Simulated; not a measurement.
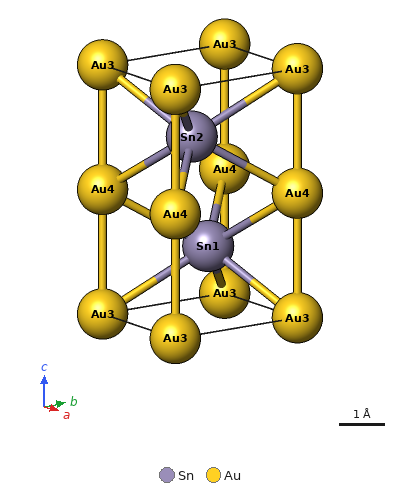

The input geometry (ball-and-stick view of the cell of the calculation, seen slightly off an axis; atoms are numbered from 1 in the order of the input). An atom can appear more than once, as a periodic image. Near neighbours in the periodic cell (some may lie outside the picture): Sn has 6 Au at 2.90 Å; Au has 2 Au at 2.81 Å and 6 Sn at 2.90 Å.

**Geometry relaxation of SnAu**

The run: geometry relaxation of SnAu (4 atoms in the cell). Method and program: DFT r2SCAN, scalar-relativistic, plane waves, PAW, no spin polarisation.

The structure derives from an entry of the Crystallography Open Database. It belongs to a series of runs on one base structure; here: volume 23.500 Å³/atom. Figures and captions count atoms from 1; the log counts them from 0 in places.

The input
```yaml
crystal:
  lattice:
    - [4.3973400196, -1.0e-10, 0.0]
    - [-2.1986700097, 3.8082081661, 0.0]
    - [0.0, 0.0, 5.6132191306]
  atoms:
    - { symbol: Sn, position: [0.3333333333, 0.6666666667, 0.25] }
    - { symbol: Sn, position: [0.6666666667, 0.3333333333, 0.75] }
    - { symbol: Au, position: [0.0, 0.0, 0.0] }
    - { symbol: Au, position: [0.0, 0.0, 0.5] }
basis:
  ecutwfc: 500
  ecutrho_ratio: 4
kpoints:
  mp_grid: { grid: [10, 10, 6] }
hamiltonian:
  xc: r2scan
scf:
  occupations: { method: gaussian, width: 0.05 }
output:
  forces: true
  stress: true
  eigenvalues: true
relax:
  f_tol: 0.01
  max_steps: 40
  cell: { stress_tol: 0.1, fix: [volume] }
```

Machine: 4 threads of Arm Neoverse V2, 24 GiB of memory available, shared host.

Command:
```bash
dft run input.yaml --threads 4 --pin off --max-ram 7168MiB --backend cpu --events-out ev --progress --plain --runs-dir out
```

Log
```
Engine: dft, aarch64-unknown-linux-gnu
Pseudopotentials: kind: paw
Pseudopotential: Sn, paw, valence charge 14, recommended cutoff 500 eV (meta_gga), Sn.paw
Pseudopotential: Au, paw, valence charge 19, recommended cutoff 500 eV (meta_gga), Au.paw
Functional definition: r2SCAN
  parameter k0 = 0.174
  parameter k1 = 0.065
  parameter a1 = 4.9479
  exchange = r2scan_x(k0 = k0, k1 = k1, a1 = a1)
  correlation = r2scan_c
Crystal: 4 atoms, lattice volume = 93.999 Å³
Basis set: ecut = 500 eV, 2337 PW (Γ), exchange–correlation on 144×144×180 points (64 copies of the dense FFT grid, shifted against one another)
Bands: 40, of which v1, the nominal top of the filled ones, is band 33 counted from 1 (32 counted from 0)
Symmetry: 24 space group operations
Space group: P63/mmc (ITA 194), of the structure as read, at distance tolerance 4.5e-5 Å
k-points: 56 of 600
Non-local potential: Sn, projectors of the file, l = 0: 2, l = 1: 2, l = 2: 2, l = 3: 2
Non-local potential: Au, projectors of the file, l = 0: 3, l = 1: 2, l = 2: 2, l = 3: 1
PAW form: soft (Blöchl's): semilocal exchange-correlation on the pseudo side does not see the compensation charge
PAW frozen core: Sn, regenerated for the run's functional (the file was generated under x = pbe(κ = 0.804, μ = 0.2195149727645171), c = pbe(β = 0.06672455060314922))
PAW frozen core: Au, regenerated for the run's functional (the file was generated under x = pbe(κ = 0.804, μ = 0.2195149727645171), c = pbe(β = 0.06672455060314922))
PAW one-centre angular grid: Sn, 590 points (default); XC on 249 of its mesh's 2787 points in the sphere
PAW one-centre angular grid: Au, 590 points (default); XC on 160 Gauss nodes
Initial density: superposition of atomic densities (neutral atoms: chi_scale 0, normalization atom), corrected by the library's trained network
Initial wavefunctions: pseudopotential atomic-orbital guess
Functional: x = r2scan, c = r2scan; τ floored in thin density (d = 2e-4 eV/Å³)
SCF iter   1: F=—  HF=-38404.804323 eV  |F-HF|=—  |Δ(HF+E_count)|=         —  Δρ=8.78e-3  dr2=9.05e-2  dr2_τ=2.00e-2  ethr=1.77e-3  ⟨swp⟩=7.0  Hψ=9223  notcnv=0  defer=16
preconditioner: auto → LDOS  [metal: Δε(μ)=0.018 eV  Ē_g=16.198 eV  σ=0.050 eV  W_gap=0.20  n_scr=22 (ndim 8)  ℏωp=27.1 eV  f_vac=0.028  D(μ)=1.95/eV (n_scr^D=8)  β→1.0]
SCF iter   2: F=—  HF=-38404.823506 eV  |F-HF|=—  |Δ(HF+E_count)|=   1.92e-2  Δρ=8.51e-3  dr2=6.49e-2  dr2_τ=1.20e-2  ethr=1.37e-4  ⟨swp⟩=2.3  Hψ=4721  notcnv=0  defer=116
SCF iter   3: F=—  HF=-38404.807037 eV  |F-HF|=—  |Δ(HF+E_count)|=   1.65e-2  Δρ=7.93e-4  dr2=8.12e-4  dr2_τ=4.81e-5  ethr=9.83e-5  ⟨swp⟩=2.3  Hψ=3693  notcnv=0  defer=116
SCF iter   4: F=—  HF=-38404.807147 eV  |F-HF|=—  |Δ(HF+E_count)|=   1.11e-4  Δρ=1.36e-4  dr2=1.06e-5  dr2_τ=9.31e-7  ethr=1.23e-6  ⟨swp⟩=2.0  Hψ=3654  notcnv=0  defer=116
SCF iter   5: F=—  HF=-38404.807158 eV  |F-HF|=—  |Δ(HF+E_count)|=   1.09e-5  Δρ=2.98e-5  dr2=1.32e-6  dr2_τ=3.33e-8  ethr=1.61e-8  ⟨swp⟩=2.0  Hψ=3506  notcnv=0  defer=116
SCF iter   6: F=-38404.807158 eV  HF=-38404.807158 eV  |F-HF|=3.00e-8  |Δ(HF+E_count)|=   1.07e-7  Δρ=1.07e-5  dr2=5.82e-8  dr2_τ=3.98e-9  ethr=1.52e-10  ⟨swp⟩=8.9  Hψ=12106  notcnv=0
SCF 1 converged in 6 iterations: F = -38404.807158 eV  dr2 = 5.82e-8
  greatest PAW one-centre occupation: 1.003 electrons in one spin orbital (limit 2), on the Au atom at site 3 (counted from 0), in its partial waves of l = 0
relax step   1: F+E_penalty+E_count = -38404.80715824 eV  Δ(F+E_penalty+E_count) = +0.000e0 eV  max|allowed force component| = 4.742e-17 eV/Å  Δτ_max = 0.0000 Å  P = -1.631 GPa  Ω = 93.999 Å³  fix = [volume]  reactions: volume -1.631 GPa  (6 SCF iters, dr2 threshold 1.00e-7 eV, accepted)
Initial density: handed on by an earlier stage of this run
Initial wavefunctions: those handed on with the density
iter 1 solved again at ethr=6.84e-8 eV; its pass at ethr=3.10e-3 eV (dr2=4.52e-5 eV) is discarded
SCF iter   1: F=—  HF=-38404.806279 eV  |F-HF|=—  |Δ(HF+E_count)|=         —  Δρ=1.77e-4  dr2=1.27e-5  dr2_τ=9.90e-4  ethr=6.84e-8  ⟨swp⟩=3.0  Hψ=11086  notcnv=0
preconditioner: auto → LDOS  [metal: Δε(μ)=0.035 eV  Ē_g=16.146 eV  σ=0.050 eV  W_gap=0.35  n_scr=22 (ndim 8)  ℏωp=27.1 eV  f_vac=0.028  D(μ)=1.87/eV (n_scr^D=8)  β→1.0]
SCF iter   2: F=—  HF=-38404.807351 eV  |F-HF|=—  |Δ(HF+E_count)|=   1.07e-3  Δρ=1.16e-4  dr2=1.02e-5  dr2_τ=2.47e-7  ethr=1.92e-8  ⟨swp⟩=3.0  Hψ=4904  notcnv=0
SCF iter   3: F=—  HF=-38404.807351 eV  |F-HF|=—  |Δ(HF+E_count)|=   7.51e-7  Δρ=5.14e-5  dr2=1.80e-6  dr2_τ=5.08e-8  ethr=1.54e-8  ⟨swp⟩=1.2  Hψ=2251  notcnv=0
SCF iter   4: F=—  HF=-38404.807352 eV  |F-HF|=—  |Δ(HF+E_count)|=   8.21e-7  Δρ=1.34e-5  dr2=1.32e-7  dr2_τ=3.37e-8  ethr=2.73e-9  ⟨swp⟩=2.0  Hψ=3228  notcnv=0
SCF iter   5: F=-38404.807352 eV  HF=-38404.807352 eV  |F-HF|=2.15e-8  |Δ(HF+E_count)|=  2.11e-10  Δρ=5.84e-6  dr2=3.48e-8  dr2_τ=4.48e-9  ethr=1.46e-10  ⟨swp⟩=5.8  Hψ=8281  notcnv=0
SCF 2 converged in 5 iterations: F = -38404.807352 eV  dr2 = 3.48e-8
relax step   2: F+E_penalty+E_count = -38404.80735210 eV  Δ(F+E_penalty+E_count) = -1.939e-4 eV  max|allowed force component| = 4.510e-17 eV/Å  Δτ_max = 0.0000 Å  P = -1.651 GPa  Ω = 93.999 Å³  energy of the carried Pulay correction = -5.448e-7 eV  fix = [volume]  reactions: volume -1.651 GPa  (5 SCF iters, dr2 threshold 9.63e-8 eV, accepted)
Initial wavefunctions: pseudopotential atomic-orbital guess (no wavefunctions were taken with the density)
iter 1 solved again at ethr=3.97e-8 eV; its pass at ethr=3.10e-3 eV (dr2=2.62e-5 eV) is discarded
SCF iter   1: F=—  HF=-38404.806972 eV  |F-HF|=—  |Δ(HF+E_count)|=         —  Δρ=1.92e-4  dr2=6.46e-7  dr2_τ=3.39e-8  ethr=3.97e-8  ⟨swp⟩=4.1  Hψ=15689  notcnv=0
preconditioner: auto → LDOS  [metal: Δε(μ)=0.035 eV  Ē_g=16.146 eV  σ=0.050 eV  W_gap=0.35  n_scr=22 (ndim 8)  ℏωp=27.1 eV  f_vac=0.028  D(μ)=1.85/eV (n_scr^D=8)  β→1.0]
SCF iter   2: F=—  HF=-38404.807345 eV  |F-HF|=—  |Δ(HF+E_count)|=   3.73e-4  Δρ=6.99e-6  dr2=4.06e-8  dr2_τ=7.65e-9  ethr=9.79e-10  ⟨swp⟩=2.0  Hψ=3376  notcnv=0
SCF iter   3: F=—  HF=-38404.807345 eV  |F-HF|=—  |Δ(HF+E_count)|=   1.49e-8  Δρ=5.09e-6  dr2=2.38e-8  dr2_τ=4.34e-9  ethr=6.16e-11  ⟨swp⟩=2.0  Hψ=4078  notcnv=0
SCF iter   4: F=—  HF=-38404.807345 eV  |F-HF|=—  |Δ(HF+E_count)|=   4.39e-9  Δρ=1.89e-6  dr2=3.31e-9  dr2_τ=8.13e-11  ethr=3.61e-11  ⟨swp⟩=2.0  Hψ=2652  notcnv=0
SCF iter   5: F=—  HF=-38404.807345 eV  |F-HF|=—  |Δ(HF+E_count)|=  7.20e-10  Δρ=4.32e-7  dr2=1.74e-10  dr2_τ=3.57e-12  ethr=5.02e-12  ⟨swp⟩=2.0  Hψ=2936  notcnv=0
SCF iter   6: F=-38404.807345 eV  HF=-38404.807345 eV  |F-HF|=2.18e-11  |Δ(HF+E_count)|=  1.46e-11  Δρ=5.71e-8  dr2=2.84e-12  dr2_τ=1.12e-13  ethr=1.00e-12  ⟨swp⟩=4.5  Hψ=7131  notcnv=0
SCF 3 converged in 6 iterations: F = -38404.807345 eV  dr2 = 2.84e-12
relax step   3: F+E_penalty+E_count = -38404.80734504 eV  Δ(F+E_penalty+E_count) = +7.058e-6 eV  max|allowed force component| = 6.014e-17 eV/Å  Δτ_max = 0.0000 Å  P = -1.651 GPa  Ω = 93.999 Å³  fix = [volume]  reactions: volume -1.651 GPa  stress off target by 4.17e-2 GPa on what of the cell is left free  SCF on the basis re-selected at this cell (its energy is not comparable with the rows above)  (6 SCF iters)
```

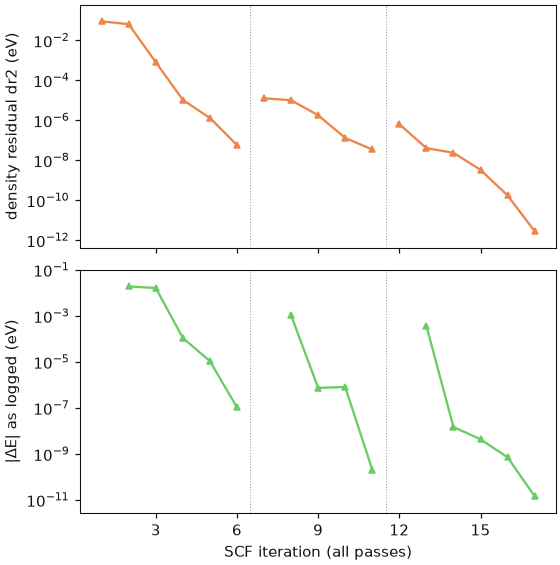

Convergence of the self-consistent field: density residual dr2 and size of the energy change against the SCF iteration. The dotted lines part the SCF passes of the relaxation: geometry steps, rejected trials and re-solves on a re-selected basis. The passes take 6, 5 and 6 iterations.

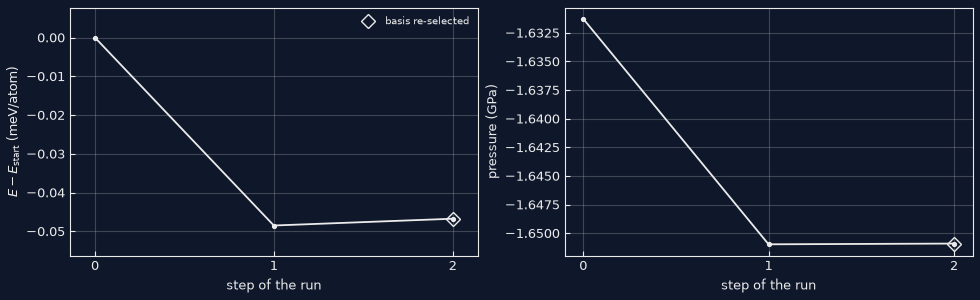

Progress of the relaxation, step by step (the first geometry is step 0 here and step 1 in the log). Over 1 geometry step the energy falls by next to nothing (0.0 meV per atom). All forces vanish by symmetry, so only the cell relaxes. Pressure: −1.63 GPa at the start and −1.65 GPa at the end. No atom moves by more than 0.005 Å relative to the cell. Distances before and after: Au3–Au4 2.807 → 2.815 Å. The space group stays P6_3/mmc (No. 194). A last SCF at the same geometry on a re-selected plane-wave basis shifts the energy by +0.0 meV per atom. (Atoms are counted from 1 in the order of the input.)

```
basis re-selected at this cell: Δ(F+E_penalty+E_count) = +7.058e-6 eV, ΔP = +0.000 GPa vs the last step (what re-selecting the basis moved, of the pressure what is left beyond the Pulay correction that the steps carried, after the strain that the cell walked since its last selection, with what the two solves' SCF thresholds leave and, on support functions, any second-order correction that the steps lacked; it is no measure of the basis error at this ecutwfc). This SCF's stress stands 4.17e-2 GPa from its target on what of the cell is left free (relax.cell.stress_tol is 1.00e-1 GPa) and its largest allowed force component is 6.01e-17 eV/Å (relax.f_tol is 1.00e-2 eV/Å): within both
SCF converged after 6 iterations
Free energy (F): -38404.807345 eV
Harris-Foulkes:  -38404.807345 eV  (|F-HF|=2.18e-11)
Internal energy: -38404.805031 eV  (E = F + TS)
E sigma→0 (E₀):  -38404.806188 eV
Entropy (-TS):   -0.002314 eV (-0.579 meV/atom)
Fermi energy:    13.518949 eV
--- Per-component energies (eV) ---
  E_band       = -849.367923
  E_kinetic    = 1581.033643
  E_local      = -6482.372728  (includes V_loc(G=0)·N_el)
  E_nonlocal   = 82.179106
  E_hartree    = 3107.528388
  E_xc         = -1185.717444
  E_vxc        = -824.274725  (∫ρ·V_xc dr)
  E_paw        = -27779.817329  (= ΣΔE_a)
  E_vpaw       = -1477.122028  (= ΣTr[D̂ρ^β])
  E_aug_tail   = 0.001545  (compensation charges beyond the density's cutoff)
  E_vtau       = 56.130368  (kinetic-family band-sum trace: ∫τ·v_τ [+ j·A + Jᵃ·Aᵃ] dr)
  E_ewald      = -7728.758204
  E_core_change = 1.117992  (= ΣΔE_core)
  E_smearing   = -0.002314  (= −TS)
  E_closure    = 0.000000  (closes the sum)
  Σ components = -38404.807345   (vs F -38404.807345, Δ=0.00e0)
--- Forces (eV/Å), atoms counted from 1 ---
  atom   1  Sn     0.00000000     0.00000000    -0.00000000
  atom   2  Sn    -0.00000000    -0.00000000     0.00000000
  atom   3  Au    -0.00000000     0.00000000    -0.00000000
  atom   4  Au    -0.00000000    -0.00000000     0.00000000
  max |Σ_I F_I| component: 1.85e-17 eV/Å
--- Stress (GPa, compression-positive) ---
       -1.630048       0.000000      -0.000000
        0.000000      -1.630048      -0.000000
       -0.000000      -0.000000      -1.692623
  P = ⅓ Tr σ = -1.6509 GPa (-16.509 kbar)
--- Band table (eV; the first three rows and the last of 56) ---
  k-point 0: bands = ["-94.8644", "-94.8579", "-45.8011", "-45.6977", "-45.6977", "-45.6827", "-45.6827", "-45.6344", "-8.8443", "-8.8443", "-8.8263", "-8.8263", "-8.8208", "-8.8208", "-8.8089", "-8.7952", "-8.7875", "-8.7875", "2.4783", "6.8311", "6.9754", "7.2334", "7.2334", "7.2632", "8.0571", "8.0571", "8.6772", "8.6772", "9.6015", "9.6015", "12.4740", "14.4344", "14.4344", "16.5004", "16.7059", "16.8707", "16.8707", "17.7151", "19.7195", "19.7195"]
  k-point 1: bands = ["-94.8640", "-94.8583", "-45.7901", "-45.6967", "-45.6967", "-45.6837", "-45.6837", "-45.6457", "-8.8432", "-8.8432", "-8.8276", "-8.8276", "-8.8185", "-8.8185", "-8.8079", "-8.7960", "-8.7897", "-8.7897", "2.6312", "5.8848", "7.0017", "7.3288", "7.3288", "8.1197", "8.1197", "8.2052", "8.5936", "8.5936", "9.4112", "9.4112", "12.3577", "14.7106", "14.7106", "16.0037", "16.8188", "16.8188", "17.0457", "17.8045", "19.6177", "19.6177"]
  k-point 2: bands = ["-94.8628", "-94.8595", "-45.7598", "-45.6940", "-45.6940", "-45.6864", "-45.6864", "-45.6764", "-8.8401", "-8.8401", "-8.8310", "-8.8310", "-8.8122", "-8.8122", "-8.8051", "-8.7983", "-8.7957", "-8.7957", "3.0803", "4.7523", "7.4817", "7.5980", "7.5980", "8.3021", "8.3021", "8.3492", "8.3492", "8.5866", "8.9954", "8.9954", "12.5861", "14.8787", "15.3717", "15.3717", "16.6004", "16.6004", "17.8443", "18.0144", "19.4576", "19.4576"]
  k-point 55: bands = ["-94.8612", "-94.8612", "-45.7181", "-45.7181", "-45.6906", "-45.6906", "-45.6905", "-45.6905", "-8.8280", "-8.8280", "-8.8210", "-8.8210", "-8.8177", "-8.8177", "-8.8137", "-8.8137", "-8.7848", "-8.7848", "5.2702", "5.2702", "7.7343", "7.7343", "7.9608", "7.9608", "8.2542", "8.2542", "8.6378", "8.6378", "8.8111", "8.8111", "10.1453", "10.1453", "11.4129", "11.4129", "18.3590", "18.3590", "19.3548", "19.3548", "20.7605", "20.7605"]
--- Relaxed structure (2 steps of the walk, 2 accepted, 1 SCFs on fresh bases) ---
  F+E_penalty+E_count = -38404.80734504 eV   max|allowed force component| = 6.014e-17 eV/Å   (the final SCF, on the basis selected at the relaxed cell)
  cell:  # Å, volume = 93.9989 Å³
    - [4.39096774464628, -1.0757909786825175e-10, 0.0]
    - [-2.195483872229974, 3.8026896141155295, 0.0]
    - [0.0, 0.0, 5.629523021741415]
  atoms:
    - { symbol: Sn, position: [0.3333333333333333, 0.6666666666666665, 0.25] }
    - { symbol: Sn, position: [0.6666666666666665, 0.33333333333333326, 0.7499999999999999] }
    - { symbol: Au, position: [-1.830251477156722e-34, -1.3611282953802419e-34, 0.0] }
    - { symbol: Au, position: [-1.8131303665241438e-34, -1.3268860741136326e-34, 0.5] }
```

Trajectory as extended XYZ (Å, eV, eV/Å), 3 frames, from step=1 to step=3
```
4
Lattice="4.3973 0.0000 0.0000 -2.1987 3.8082 0.0000 0.0000 0.0000 5.6132" Properties=species:S:1:pos:R:3:forces:R:3 step=1 energy=-38404.80716 pressure_GPa=-1.63
Sn    0.0000    2.5388    1.4033    0.0000   0.0000   0.0000
Sn    2.1987    1.2694    4.2099    0.0000   0.0000   0.0000
Au    0.0000    0.0000    0.0000    0.0000   0.0000   0.0000
Au    0.0000    0.0000    2.8066    0.0000   0.0000   0.0000
4
Lattice="4.3910 0.0000 0.0000 -2.1955 3.8027 0.0000 0.0000 0.0000 5.6295" Properties=species:S:1:pos:R:3:forces:R:3 step=2 energy=-38404.80735 pressure_GPa=-1.65
Sn    0.0000    2.5351    1.4074    0.0000   0.0000   0.0000
Sn    2.1955    1.2676    4.2221    0.0000   0.0000   0.0000
Au    0.0000    0.0000    0.0000    0.0000   0.0000   0.0000
Au    0.0000    0.0000    2.8148    0.0000   0.0000   0.0000
4
Lattice="4.3910 0.0000 0.0000 -2.1955 3.8027 0.0000 0.0000 0.0000 5.6295" Properties=species:S:1:pos:R:3:forces:R:3 step=3 energy=-38404.80735 pressure_GPa=-1.65
Sn    0.0000    2.5351    1.4074    0.0000   0.0000   0.0000
Sn    2.1955    1.2676    4.2221    0.0000   0.0000   0.0000
Au    0.0000    0.0000    0.0000    0.0000   0.0000   0.0000
Au    0.0000    0.0000    2.8148    0.0000   0.0000   0.0000
```

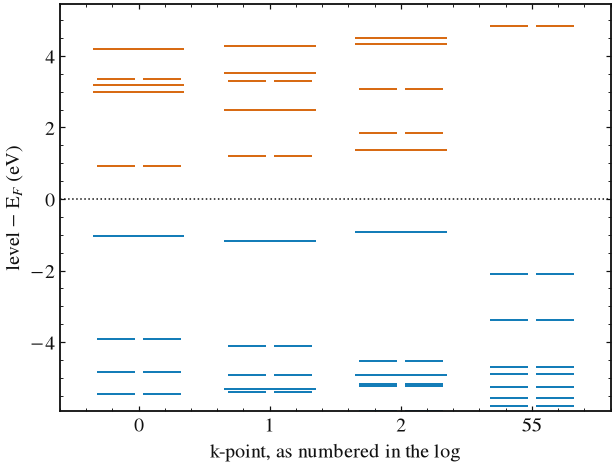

Kohn–Sham levels near the Fermi level (dotted) at the few k-points that the log prints; levels within 0.02 eV of each other stand side by side. The system is metallic on the full mesh.

Summary

| quantity | value |
| --- | --- |
| outcome | converged |
| space group (tolerance 0.01 Å) | P6₃/mmc (194) |
| electrons treated | 66 |
| free energy | −38404.8073 eV |
| Fermi energy | 13.519 eV |
| gap on the k-point mesh | none (metallic) |
| pressure | −1.65 GPa |
| final volume | 94.00 Å³ |
| largest force (length of the vector) at the end | under 0.001 eV/Å |
| final cell | a = 4.391 Å, b = 4.391 Å, c = 5.630 Å, α = 90.00°, β = 90.00°, γ = 120.00° |
| wall time | 23 s (CPU time 89 s) |
| peak memory | 0.77 GiB |

Remarks

Spin–orbit coupling is left out, which matters for Au.
